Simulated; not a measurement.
# Phonon-limited resistivity of HfB2 (P6/mmm), part 2 of 4

How good a conductor is HfB2 (P6/mmm) when only phonons scatter, and how much computing does the answer need?

DFT PBE, scalar-relativistic, plane waves, PAW; PAW set soft_1.

So far. Step 2 (Relaxing cell and atoms): The largest force is now zero by symmetry and the largest stress component 0.0078 GPa. Step 3 (Relaxing tightly for phonons): The largest force is now zero by symmetry and the largest stress component 0.0018 GPa, small enough for phonons. The relaxed cell has a = 3.144, c = 3.490 Å (conventional setting).

### 4. Phonons: q 2×2×2, k 6×6×4

Before any scattering is computed, the phonons show whether the structure is a minimum.

The input, input.yaml:

```yaml
crystal:
  lattice:
    - [3.1439123296, 0.0, 0.0]
    - [-1.5719561648, 2.7227079448, 0.0]
    - [0.0, 0.0, 3.4899585409]
  atoms:
    - { symbol: Hf, position: [0.0, 0.0, 0.0] }
    - { symbol: B, position: [0.3333333333, 0.6666666667, 0.5] }
    - { symbol: B, position: [0.6666666667, 0.3333333333, 0.5] }
kpoints:
  mp_grid: { grid: [6, 6, 4] }
hamiltonian:
  xc: pbe
  pseudopotentials: { kind: paw, paw: { folder: soft_1 } }
scf:
  occupations: { method: methfessel_paxton, width: 0.2 }
output:
  eigenvalues: true
phonons:
  method: dfpt
  qmesh: [2, 2, 2]
  temperatures: { t_max: 1000, t_step: 50 }
  qpath:
    path:
      - [[0.0, 0.0, 0.0], [0.5, 0.0, 0.0], [0.33333333, 0.33333333, 0.0], [0.0, 0.0, 0.0], [0.0, 0.0, 0.5], [0.5, 0.0, 0.5], [0.33333333, 0.33333333, 0.5], [0.0, 0.0, 0.5]]
      - [[0.5, 0.0, 0.5], [0.5, 0.0, 0.0]]
      - [[0.33333333, 0.33333333, 0.5], [0.33333333, 0.33333333, 0.0]]
    npoints: 10
```

Started as:

```console
> dft run input.yaml --threads 4 --pin off --max-ram 12288MiB --backend cpu --events-out ev --progress --plain --runs-dir out
```

Numbers of over 12 decimals in the logs are rounded to 6 here.

What it wrote:

```text
Warning: phonons: the dynamical matrix that this run interpolates holds no multipole term above the dipole-dipole one, and a site of this crystal is no centre of inversion, so its interpolated transverse optical and acoustic branches and sound speeds can stay off near Gamma, and the density of states and the thermodynamics with them. What a run solves at a wave vector of phonons.qpoints, Gamma apart, where the deck admits one, is free of this, and under fd what a larger phonons.supercell samples
[...]
Crystal: 3 atoms, lattice volume = 29.874 Å³
Basis set: ecut = 420 eV, 563 PW (Γ), exchange–correlation on 48×48×48 points (8 copies of the dense FFT grid, shifted against one another)
Bands: 20, of which v1, the nominal top of the filled ones, is band 16 counted from 1 (15 counted from 0)
Symmetry: 24 space group operations
k-points: 21 of 144
[...]
SCF iter   1: F=—  HF=-16037.686655 eV  |F-HF|=—  |Δ(HF+E_count)|=         —  Δρ=6.67e-2  dr2=2.14e0  ethr=3.10e-3  ⟨swp⟩=4.2  Hψ=1700  notcnv=0
[...]
SCF iter  10: F=-16037.012860 eV  HF=-16037.012860 eV  |F-HF|=3.64e-12  |Δ(HF+E_count)|=    0.00e0  S|Δr|=    0.00e0  Δρ=6.21e-8  dr2=3.83e-13  ethr=1.00e-12  ⟨swp⟩=6.5  Hψ=2141  notcnv=0
SCF 1 converged in 10 iterations: F = -16037.012860 eV  dr2 = 3.83e-13
[...]
SCF iter   1: F=—  HF=-16037.012860 eV  |F-HF|=—  |Δ(HF+E_count)|=         —  Δρ=6.92e-8  dr2=9.76e-13  ethr=3.62e-9  ⟨swp⟩=4.3  Hψ=3340  notcnv=0
eigensolver tolerance schedule: the retry pair's looser diagonalisation over-reported the residual by 1188432.04 of it (diagonalisation noise at an unbounded share of the residual, at the tolerance the schedule requests for it); recorded, not acted on — ethr = c·dr2/N_el stays at c = 1.0e-1
[...]
SCF iter   2: F=-16037.012860 eV  HF=-16037.012860 eV  |F-HF|=1.46e-11  |Δ(HF+E_count)|=   3.08e-8  S|Δr|=    0.00e0  Δρ=8.17e-8  dr2=1.11e-12  ethr=1.00e-12  ⟨swp⟩=7.5  Hψ=2238  notcnv=0
SCF 2 converged in 2 iterations: F = -16037.012860 eV  dr2 = 1.11e-12
phonons: the bands overlap, so this run is a metal and interpolates without the dipole-dipole term. If the crystal is really an insulator or semiconductor, its LO-TO splitting is missing
NSCF: frozen V_eff on 21 k-points
[...]
DFPT response loops at q = (0, 0, 0) (fractional): preconditioner auto → Kerker (q_TF=auto, 2.760 Å⁻¹) (partly filled bands, converged f_vac=0.000); β = 1.00, the filter's whole step (`scf.mixing.beta` (0.50) is not read by the response loops under this deck's `scf.mixing.preconditioner`; to damp them name `kerker` or `kerker_dos`, under which they read `scf.mixing.beta`, and type it under 1.00, their step now; both keys bind the ground state too); Broyden in place of MSR1
[...]
SCF converged after 10 iterations
Stability not checked: this state was not tested for a lower state beside it, because cold or Methfessel-Paxton smearing, or corrected tetrahedra, fill the levels in a way that the test cannot read (fill_not_monotonic; see scf.lower_state_search)
Free energy (F): -16037.012860 eV
[...]
Internal energy: -16037.012013 eV  (E = F + TS)
E sigma→0 (E₀):  -16037.012648 eV
Entropy (-TS):   -0.000847 eV (-0.282 meV/atom)
Fermi energy:    18.725460 eV
[...]
--- Band table (eV; the first three rows and the last of 21) ---
  k-point 0: bands = [... 12 lower, 16.0762, 16.1888, 16.1888, 16.3152, 23.0550, 23.0550, 23.6784, 23.6784]
  k-point 1: bands = [... 12 lower, 12.9492, 16.8055, 16.8055, 19.2097, 20.4593, 20.4593, 21.9996, 21.9996]
  k-point 2: bands = [... 12 lower, 10.7306, 17.9250, 17.9250, 19.3922, 19.3922, 20.0689, 20.0689, 21.2455]
  k-point 20: bands = [... 12 lower, 9.9922, 13.5701, 15.9178, 15.9178, 23.4598, 24.4701, 25.9207, 25.9207]
--- Phonons (Γ-DFPT): 4 representative perturbations + reference (Σ response iterations 12) ---
  ASR residual: 3.810e-5 → 0.000e0 eV/Å²; symmetrization residual: 4.808e-7 eV/Å²
  ASR residual per site (eV/Å²): 3.81e-5 2.07e-5 2.07e-5
  Γ frequencies (cm⁻¹): 0.00 0.00 0.00 434.77 439.44 439.44 527.36 751.25 751.25
--- Phonons (arbitrary-q DFPT): 4 irreducible q on the 2×2×2 mesh ---
  q = [0.0000, 0.0000, 0.0000] (star 1, of the zone-centre solve; hermiticity 6.57e-8, symmetrization 2.98e-12): 0.00 0.00 0.00 434.77 439.44 439.44 527.36 751.25 751.25
  q = [0.0000, 0.0000, -0.5000] (star 1, 4 solved perturbations in 120 linear systems a pass and spin channel, the states on 39 of 144 k-point pairs; hermiticity 1.75e-8, symmetrization 5.43e-9): 150.83 150.83 185.73 417.69 417.69 503.25 631.94 808.62 808.62
  q = [0.0000, -0.5000, 0.0000] (star 3, 6 solved perturbations on 39 of 144 k-point pairs; hermiticity 1.84e-8, symmetrization 5.48e-14): 144.75 169.29 208.68 494.98 509.05 516.61 679.16 707.39 746.32
[...]
sum rule: each row above includes the acoustic sum rule's correction from the zone centre's row sums; it moved no ω² by more than (0.72 cm⁻¹)²
  mesh force constants: q→R imaginary residual 1.04e-17; ASR residual 3.810e-5 → 0.000e0 eV/Å²; symmetrization residual 1.066e-14 eV/Å²
  interpolated dispersion: 93 rows × 9 modes
  density of states and harmonic sums: on the 24×24×18 q-mesh, interpolated from the force constants of a 2×2×2 supercell (no non-analytic term)
  largest difference from the sums on the solved wave vectors: F 5.99e-2 eV, S 9.21e-5 and C_V 3.23e-5 eV/K
  zero-point energy: 0.258589 eV/cell   skipped modes (ω ≤ 0): 3   left out of the sums: 3.22e-5 of the cell's modes: C_V's classical limit lies that fraction below 3 k_B per atom; for a crystal, a wire or a layer, F and S can be off by more, and a phonons.interpolated_qmesh denser along its periods is the remedy for the sampling
```

The job ended after 13 s (4 threads of Arm Neoverse V1, shared host; peak memory 0.45 GiB).

In the SCF lines HF is the Harris–Foulkes energy and dr2 the Hartree energy of the density residual, in eV; the loop may stop once dr2 is under the threshold and the program's other checks hold. Hψ counts applications of the Hamiltonian.

Numbers from this step:

* zero point energy: 0.2586 eV/cell
* share of imaginary modes in the plain interpolation between solved wavevectors: 0
* highest frequency, solved or plainly interpolated: 808.6 cm⁻¹
* Debye temperature (second moment): 961 K

Solved on the 2×2×2 mesh alone; all other wavevectors are interpolated. Phonon branches along the path, in cm⁻¹:

| point | branch 1 | branch 2 | branch 3 | branch 4 | branch 5 | branch 6 | branch 7 | branch 8 | branch 9 |
| --- | --- | --- | --- | --- | --- | --- | --- | --- | --- |
| Γ | 0 | 0 | 0 | 435 | 439 | 439 | 527 | 751 | 751 |
| M | 145 | 169 | 209 | 495 | 509 | 517 | 679 | 707 | 746 |
| K | 177 | 184 | 184 | 505 | 505 | 636 | 676 | 676 | 713 |
| Γ | 0 | 0 | 0 | 435 | 439 | 439 | 527 | 751 | 751 |
| A | 151 | 151 | 186 | 418 | 418 | 503 | 632 | 809 | 809 |
| L | 165 | 181 | 189 | 520 | 547 | 603 | 680 | 735 | 742 |
| H | 164 | 190 | 190 | 576 | 576 | 620 | 679 | 679 | 734 |
| A | 151 | 151 | 186 | 418 | 418 | 503 | 632 | 809 | 809 |
| jump to L | 165 | 181 | 189 | 520 | 547 | 603 | 680 | 735 | 742 |
| M | 145 | 169 | 209 | 495 | 509 | 517 | 679 | 707 | 746 |
| jump to H | 164 | 190 | 190 | 576 | 576 | 620 | 679 | 679 | 734 |
| K | 177 | 184 | 184 | 505 | 505 | 636 | 676 | 676 | 713 |

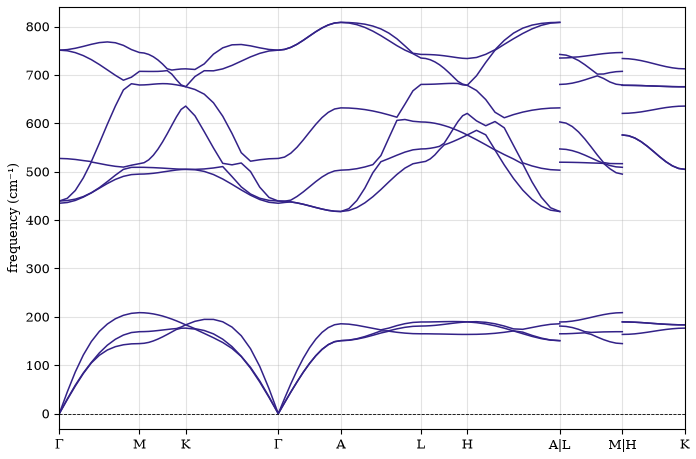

Phonon branches along the path.

Lowest modes at the softest wavevector of the mesh. Modes at q = (0.000, 0.500, 0.000), with each element's share of the kinetic energy:

| mode | frequency (cm⁻¹) | Hf % | B % |
| --- | --- | --- | --- |
| 1 | 144.7 | 100 | 0 |
| 2 | 169.3 | 99 | 1 |
| 3 | 208.7 | 100 | 0 |
| 4 | 495.0 | 1 | 99 |
| 5 | 509.1 | 0 | 100 |
| 6 | 516.6 | 0 | 100 |

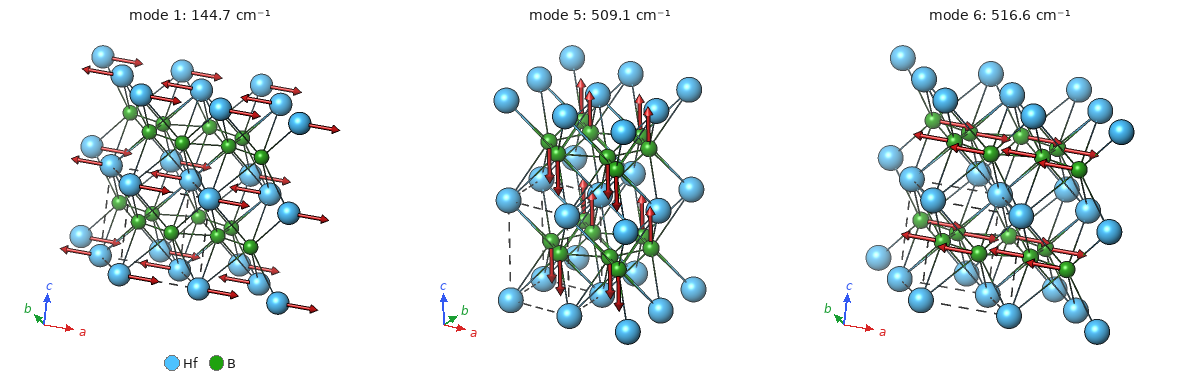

Displacement patterns of modes 1, 5 and 6 at q = (0.000, 0.500, 0.000); arrows are exaggerated. 2×2×2 cells are drawn. Some periodic images of atoms are drawn too.

Among the solved wavevectors the lowest mode, translations apart, is 145 cm⁻¹, so these are real on this k mesh.

### 5. Resistivity: q 2×2×2, k 6×6×4, scattering 12×12×8

The cheapest meshes give a first estimate and the cost of a run.

input.yaml, as its differences from that of step 4:

```diff
@@ -28 +28,6 @@
     npoints: 10
+  electrical_resistivity:
+    mesh: [12, 12, 8]
+    temperatures: [20.0, 50.0, 77.0, 100.0, 150.0, 200.0, 300.0, 400.0, 600.0, 800.0]
+  superconductivity: { mesh: [12, 12, 8], eliashberg_equations: false }
+  electron_occupations: "off"
```

What it wrote:

```text
[...]
Crystal: 3 atoms, lattice volume = 29.874 Å³
Basis set: ecut = 420 eV, 563 PW (Γ), exchange–correlation on 48×48×48 points (8 copies of the dense FFT grid, shifted against one another)
Bands: 20, of which v1, the nominal top of the filled ones, is band 16 counted from 1 (15 counted from 0)
Symmetry: 24 space group operations
k-points: 21 of 144
[...]
SCF iter   1: F=—  HF=-16037.686655 eV  |F-HF|=—  |Δ(HF+E_count)|=         —  Δρ=6.67e-2  dr2=2.14e0  ethr=3.10e-3  ⟨swp⟩=4.2  Hψ=1700  notcnv=0
[...]
SCF iter  10: F=-16037.012860 eV  HF=-16037.012860 eV  |F-HF|=3.64e-12  |Δ(HF+E_count)|=    0.00e0  S|Δr|=    0.00e0  Δρ=6.21e-8  dr2=3.83e-13  ethr=1.00e-12  ⟨swp⟩=6.5  Hψ=2141  notcnv=0
SCF 1 converged in 10 iterations: F = -16037.012860 eV  dr2 = 3.83e-13
[...]
SCF iter   2: F=-16037.012860 eV  HF=-16037.012860 eV  |F-HF|=1.46e-11  |Δ(HF+E_count)|=   3.08e-8  S|Δr|=    0.00e0  Δρ=8.17e-8  dr2=1.11e-12  ethr=1.00e-12  ⟨swp⟩=7.5  Hψ=2238  notcnv=0
SCF 2 converged in 2 iterations: F = -16037.012860 eV  dr2 = 1.11e-12
[...]
SCF iter   1: F=—  HF=-16037.686655 eV  |F-HF|=—  |Δ(HF+E_count)|=         —  Δρ=6.67e-2  dr2=2.14e0  ethr=3.10e-3  ⟨swp⟩=4.2  Hψ=1700  notcnv=0
[...]
SCF iter  10: F=-16037.012860 eV  HF=-16037.012860 eV  |F-HF|=3.64e-12  |Δ(HF+E_count)|=    0.00e0  S|Δr|=    0.00e0  Δρ=6.23e-8  dr2=3.87e-13  ethr=1.00e-12  ⟨swp⟩=4.8  Hψ=1529  notcnv=0
SCF 3 converged in 10 iterations: F = -16037.012860 eV  dr2 = 3.87e-13
[...]
SCF converged after 10 iterations
[...]
Free energy (F): -16037.012860 eV
[...]
Internal energy: -16037.012013 eV  (E = F + TS)
E sigma→0 (E₀):  -16037.012648 eV
Entropy (-TS):   -0.000847 eV (-0.282 meV/atom)
Fermi energy:    18.725460 eV
[...]
--- Band table (eV; the first three rows and the last of 21) ---
  k-point 0: bands = [... 12 lower, 16.0762, 16.1888, 16.1888, 16.3152, 23.0550, 23.0550, 23.6784, 23.6784]
  k-point 1: bands = [... 12 lower, 12.9492, 16.8055, 16.8055, 19.2097, 20.4593, 20.4593, 21.9996, 21.9996]
  k-point 2: bands = [... 12 lower, 10.7306, 17.9250, 17.9250, 19.3922, 19.3922, 20.0689, 20.0689, 21.2455]
  k-point 20: bands = [... 12 lower, 9.9922, 13.5701, 15.9178, 15.9178, 23.4598, 24.4701, 25.9207, 25.9207]
[...]
ASR residual: 4.092e-5 → 0.000e0 eV/Å²; symmetrization residual: 5.773e-8 eV/Å²
  ASR residual per site (eV/Å²): 4.09e-5 1.94e-5 1.94e-5
  Γ frequencies (cm⁻¹): 0.00 0.00 0.00 434.77 439.44 439.44 527.36 751.25 751.25
--- Phonons (arbitrary-q DFPT): 4 irreducible q on the 2×2×2 mesh ---
[...]
interpolated dispersion: 93 rows × 9 modes
[...]
--- Electrical resistivity: potentials and phonons of a 2×2×2 supercell ---
  scattering by harmonic phonons alone, with no dipole-dipole term; scattering by other electrons, impurities, surfaces and spin disorder is left out, and so is spin–orbit coupling
  the resistivity is that of a variational response, whose dependence on the energy is improved iteratively
  at the Fermi level of each mesh (of a tensor a third of its trace):
           mesh   spin    states/(eV spin)  plasma energy (eV)         λ      λ_tr    ħω_log (meV)
        12×12×8                     0.1142              4.3120    0.1084    0.1140          37.870
          6×6×4                     0.1324              4.7512    0.1256    0.1334          40.111
  resistivity on the deck's mesh, µΩ·cm:
     T (K)       trace/3  mesh converged            xx            yy            zz    lowest order   relaxation time
     20.00     4.8973e-4              no     4.3714e-4     4.3714e-4     5.9491e-4       1.1536e-3         5.6748e-4
     50.00     8.1887e-2              no     6.7683e-2     6.7683e-2     1.1029e-1       1.3371e-1         8.4047e-2
     77.00     3.8892e-1              no     3.0958e-1     3.0958e-1     5.4760e-1       4.9055e-1         3.8631e-1
    100.00     7.6239e-1              no     5.9692e-1     5.9692e-1      1.0933e0       8.7353e-1         7.4622e-1
    150.00      1.7238e0              no      1.3421e0      1.3421e0      2.4870e0        1.8687e0          1.6725e0
    200.00      2.8776e0              no      2.2559e0      2.2559e0      4.1210e0        3.0743e0          2.7894e0
    300.00      5.5775e0              no      4.4490e0      4.4490e0      7.8343e0        5.8301e0          5.4113e0
    400.00      8.4218e0              no      6.8090e0      6.8090e0      1.1647e1        8.7067e0          8.1805e0
    600.00      1.3969e1              no      1.1488e1      1.1488e1      1.8930e1        1.4415e1          1.3590e1
    800.00      1.9314e1              no      1.6048e1      1.6048e1      2.5848e1        2.0091e1          1.8801e1
  mean free path at 20 K (of a tensor a third of its trace): 744692 nm by what each carries, 544691 by the Fermi surface alone
  Hall coefficient in a weak field at 20 K (a third of the trace): -2.721e-9 m³/C (how far it moves between the two finest meshes is not known); by each state's relaxation time: -3.112e-9 m³/C; by a constant relaxation time: -1.790e-9 m³/C
[...]
the resistivity times a path that all electrons share, by the Fermi surface of the deck's mesh alone (a third of the trace): 2.687e-15 Ω·m²
  not converged in the mesh (λ; λ_tr; the resistivity at 20 K by 79.94 %; the resistivity at 50 K by 19.55 %; the resistivity at 77 K by 12.20 %; the resistivity at 100 K by 9.88 %; the resistivity at 150 K by 8.19 %; the resistivity at 200 K by 7.56 %; the resistivity at 300 K by 6.75 %; the resistivity at 400 K by 6.35 %; the resistivity at 600 K by 6.25 %; the resistivity at 800 K by 6.44 %): between neighbouring  [...]
  vibrations of 8 cells: unjudged by the run; compare a larger repeat
  the changes of the potential over all sites missed a rigid shift's by 0.00 % (the site terms' by 0.08 %)
  between the force constants' wavevectors the phonons are obtained by Fourier interpolation alone: phonons.electron_occupations is off
--- Superconductivity: potentials and phonons of a 2×2×2 supercell ---
  pairing by harmonic phonons, in the closed forms alone; spin fluctuations are left out, and so is spin–orbit coupling
           mesh         λ    ħω_log (meV)  μ* declared at (meV)
        12×12×8    0.1084          37.870               54.450
          6×6×4    0.1256          40.111               56.225
  λ by the species' shares of the modes' patterns: Hf 0.0556, B 0.0528
  transition temperature on the deck's mesh (K), isotropic and anisotropic, restricted to the Fermi surface (FSR) and over the full bandwidth (FBW), and the last with the density of states resolved in a narrower window:
        μ*   McMillan   Allen–Dynes      iso. FSR      iso. FBW    aniso. FSR    aniso. FBW  narrow window
      0.08      0.000         0.000             -             -             -             -              -
      0.10      0.000         0.000             -             -             -             -              -
      0.12          -             -             -             -             -             -              -
      0.13          -             -             -             -             -             -              -
      0.14          -             -             -             -             -             -              -
      0.16          -             -             -             -             -             -              -
      0.20          -             -             -             -             -             -              -
  not judged without the Eliashberg equations: between neighbouring meshes, the two finest first, λ moves by 15.93 %
  vibrations of 8 cells: unjudged by the run; compare a larger repeat
[...]
```

The job ended after 34 s (4 threads; peak memory 0.57 GiB; 2 min of CPU time).

This step gave:

```yaml
resistivity_at_300_k: 5.577 μΩ cm, mean of the axes
coupling_constant_lambda: 0.1084
density_of_states_at_the_fermi_level: 0.1142 states/eV a spin and cell
log_mean_phonon_energy_omega_log: 37.87 meV
transport_coupling_constant_lambda_tr: 0.1113, 0.1113, 0.1194 (xx, yy, zz)
drude_plasma_energy: 4.6, 4.6, 3.668 eV (xx, yy, zz)
resistivity_times_mean_free_path: 23, 23, 34.6 × 10⁻¹⁶ Ω m² (xx, yy, zz)
second_moment_phonon_energy_omega: 54.45 meV
```

Resistivity, by row:

| T (K) | ρ_xx (μΩ cm) | ρ_yy | ρ_zz | ρ by Ziman's lowest order, mean | ρ by relaxation times, mean | within 2 % of the coarser mesh |
| --- | --- | --- | --- | --- | --- | --- |
| 20 | 4.37e-4 | 4.37e-4 | 5.95e-4 | 0.001154 | 5.67e-4 | no |
| 50 | 0.06768 | 0.06768 | 0.1103 | 0.1337 | 0.08405 | no |
| 77 | 0.3096 | 0.3096 | 0.5476 | 0.4905 | 0.3863 | no |
| 100 | 0.5969 | 0.5969 | 1.093 | 0.8735 | 0.7462 | no |
| 150 | 1.342 | 1.342 | 2.487 | 1.869 | 1.673 | no |
| 200 | 2.256 | 2.256 | 4.121 | 3.074 | 2.789 | no |
| 300 | 4.449 | 4.449 | 7.834 | 5.83 | 5.411 | no |
| 400 | 6.809 | 6.809 | 11.65 | 8.707 | 8.181 | no |
| 600 | 11.49 | 11.49 | 18.93 | 14.41 | 13.59 | no |
| 800 | 16.05 | 16.05 | 25.85 | 20.09 | 18.8 | no |

By its own test the run is not converged in the mesh. λ = 0.108 and 5.58 μΩ cm at 300 K. The run's own test puts 7 % between its two finest meshes on the component of the resistivity at 300 K that moves most, so it is not converged. By the run's own test λ moves by 16 % between its two finest scattering meshes.

(Continued in part 3 of 4.)

[Logs are printed without paths, hosts, clocks, repeated set-up lines and the standing remarks that a program may print on its own settings, such as how far it seeks lower states.]

[Hosts, paths, dates, database ids (printed as entryN), source tags and the programs' standing remarks are cut or masked in the printed files.]
